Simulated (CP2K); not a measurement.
## Energy of NaCl along an even scaling of the cell

System: NaCl (2 atoms in the cell).
Method: Kohn-Sham DFT of a periodic cell, PBEsol, GTH-PBE with UZH-TZVP basis, no spin polarisation (CP2K 2026.2).

The 6 runs differ only in the geometry, by an even scaling of the cell at fixed fractional positions. The structure derives from a Materials Project entry.

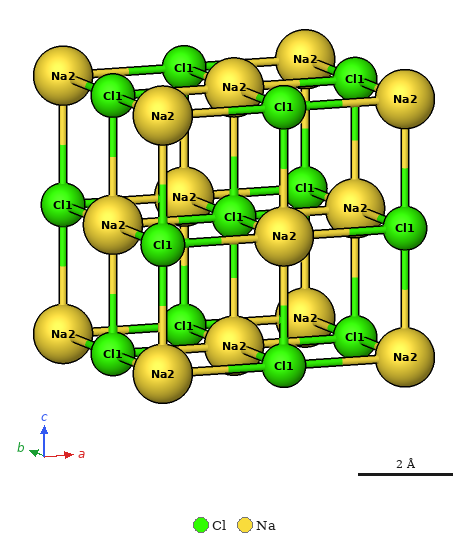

Figure 1. The structure of run 4 (ball-and-stick view of the cell 4 times as large as that of the calculation, set on its symmetry axes, seen slightly off an axis; atoms are numbered from 1 in the order of the input). An atom can appear more than once, as a periodic image.

### Input of run 4
```
&GLOBAL
  PROJECT nacl_eos
  RUN_TYPE ENERGY_FORCE
  PRINT_LEVEL LOW
&END GLOBAL
&FORCE_EVAL
  METHOD QS
  STRESS_TENSOR ANALYTICAL
  &DFT
    BASIS_SET_FILE_NAME BASIS_MOLOPT_UZH
    POTENTIAL_FILE_NAME POTENTIAL_UZH
    WFN_RESTART_FILE_NAME previous-RESTART.kp
    &MGRID
      CUTOFF 1350
      REL_CUTOFF 60
      NGRIDS 4
    &END MGRID
    &QS
      METHOD GPW
      EPS_DEFAULT 1.0E-9
    &END QS
    &KPOINTS
      SCHEME MONKHORST-PACK 8 8 8
      GAMMA_CENTERED T
      SYMMETRY T
      SYMMETRY_BACKEND SPGLIB
    &END KPOINTS
    &SCF
      SCF_GUESS RESTART
      EPS_SCF 1.0E-6
      MAX_SCF 100
      ADDED_MOS 10
      CHOLESKY OFF
      EPS_EIGVAL 1.0E-7
      &DIAGONALIZATION ON
        ALGORITHM STANDARD
      &END DIAGONALIZATION
      &MIXING ON
        METHOD BROYDEN_MIXING
        ALPHA 0.4
        BETA 1.5
        NBUFFER 8
      &END MIXING
      &SMEAR ON
        METHOD FERMI_DIRAC
        ELECTRONIC_TEMPERATURE [K] 1160.452
      &END SMEAR
    &END SCF
    &XC
      &XC_FUNCTIONAL
        &GGA_X_PBE_SOL
        &END GGA_X_PBE_SOL
        &GGA_C_PBE_SOL
        &END GGA_C_PBE_SOL
      &END XC_FUNCTIONAL
    &END XC
    &PRINT
      &KPOINTS ON
      &END KPOINTS
      &MULLIKEN ON
      &END MULLIKEN
      &MO ON
        ENERGIES T
        OCCUPATION_NUMBERS T
        &EACH
          QS_SCF 0
        &END EACH
        ADD_LAST NUMERIC
      &END MO
    &END PRINT
  &END DFT
  &SUBSYS
    &CELL
      ABC 3.9775710850 3.9775710850 3.9775710850
      ALPHA_BETA_GAMMA 59.9999999992 60.0000000002 60.0000000002
      PERIODIC XYZ
    &END CELL
    &COORD
      Cl  3.9775710850 2.2964517367 1.6238365957
      Na  0.0000000000 0.0000000000 0.0000000000
    &END COORD
    &KIND Cl
      BASIS_SET TZVP-MOLOPT-PBE-GTH-q7
      POTENTIAL GTH-PBE-q7
    &END KIND
    &KIND Na
      BASIS_SET TZVP-MOLOPT-PBE-GTH-q9
      POTENTIAL GTH-PBE-q9
    &END KIND
    &PRINT
      &ATOMIC_COORDINATES ON
      &END ATOMIC_COORDINATES
      &CELL ON
      &END CELL
      &SYMMETRY ON
      &END SYMMETRY
    &END PRINT
  &END SUBSYS
  &PRINT
    &FORCES ON
    &END FORCES
    &STRESS_TENSOR ON
    &END STRESS_TENSOR
  &END PRINT
&END FORCE_EVAL
```

Command:
```bash
OMP_NUM_THREADS=1 cp2k.psmp -i nacl_eos.inp -o nacl_eos.out
```

Lattice vectors (Å) and fractional positions of run 4:
```
   3.977571    0.000000    0.000000
   1.988786    3.444678    0.000000
   1.988786    1.148226    3.247673
Cl  0.500000  0.500000  0.500000
Na  0.000000  0.000000  0.000000
```

Run 2 has the same physical settings and fractional positions; its lattice vectors (Å) are:
```
   3.897998    0.000000    0.000000
   1.948999    3.375765    0.000000
   1.948999    1.125255    3.182702
```

### Results, with one run withheld

```tsv
run	volume per atom (Å³)	free energy per atom, from the lowest run given (meV)	pressure (GPa)	gap on the mesh (eV)
1	20.504	15.62	2.83	5.24
2	20.940	?	?	?
3	21.376	4.29	1.39	5.07
4	22.249	0.00	0.23	4.92
5	22.685	0.05	−0.26	4.85
6	23.121	1.36	−0.70	4.78
```

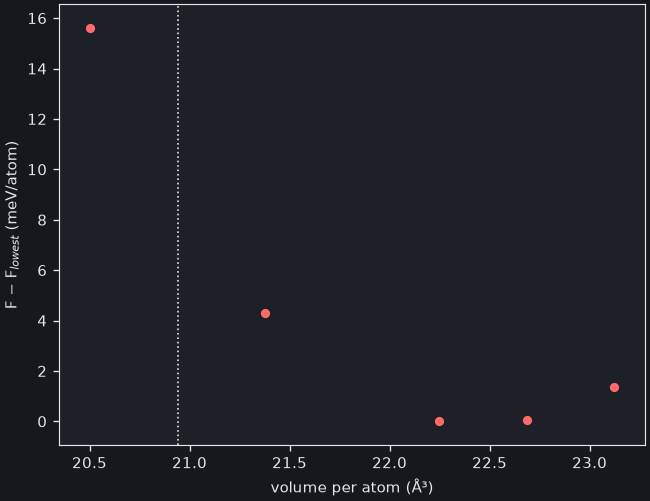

Figure 2. Free energy per atom of the runs given; the dotted line marks run 2.

Estimate the energy of run 2 from the others.

A cubic polynomial in V^(−2/3) (the Birch–Murnaghan form), fitted to the 5 runs given, misses them by under 0.01 meV per atom. With x = V^(−2/3) − 0.12755 Å⁻², it reads F = 0.7601 + 958.98 x + 2.5601e+05 x² + 6.6888e+05 x³ (meV per atom). At run 2 it gives 8.97 meV per atom, and the run itself gives 8.98. The slope of the fit gives a pressure −dF/dV of 2.07 GPa there, and the run prints 2.07 GPa. The fit has its minimum at 22.449 Å³ per atom, where V d²F/dV² gives 25.3 GPa: the bulk modulus at this level, since symmetry fixes the shape and the positions. The gap on the mesh goes, without turning, from 5.24 eV in run 1 to 4.78 eV in run 6; run 2 has 5.16 eV. These are gaps of this functional on this mesh, which can miss the band edges; they aren't the measured gap.

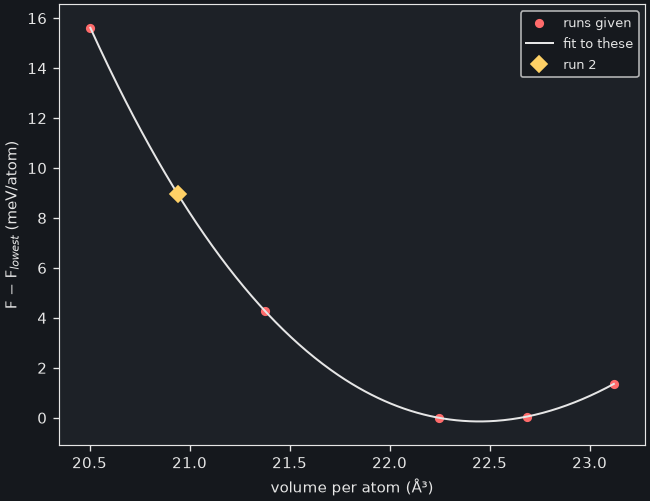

Figure 3. The fit and the withheld run.

### Some lines of the output (run 2)
```
[...]
 CELL| Volume [angstrom^3]:                                            41.880312
 CELL_REF| Volume [angstrom^3]:                                        41.880312
                        Smear method:                                FERMI_DIRAC
  Step     Update method      Time    Convergence         Total energy    Change
  Fermi energy:                                                 0.10746214709410
  Total energy:                                               -62.85241744842067
  Total energy (extrapolated to T->0):                        -62.85241744842035
 MO| E(Fermi):            0.107462 a.u.          2.924194 eV
```

Run times: 6 timed runs behind this (PBEsol single point; inputs of 2 atoms) needed 18 to 26 s of wall time each (median 25 s), on one thread of AMD EPYC 9R45 (Zen 5). The hosts were shared with other jobs.
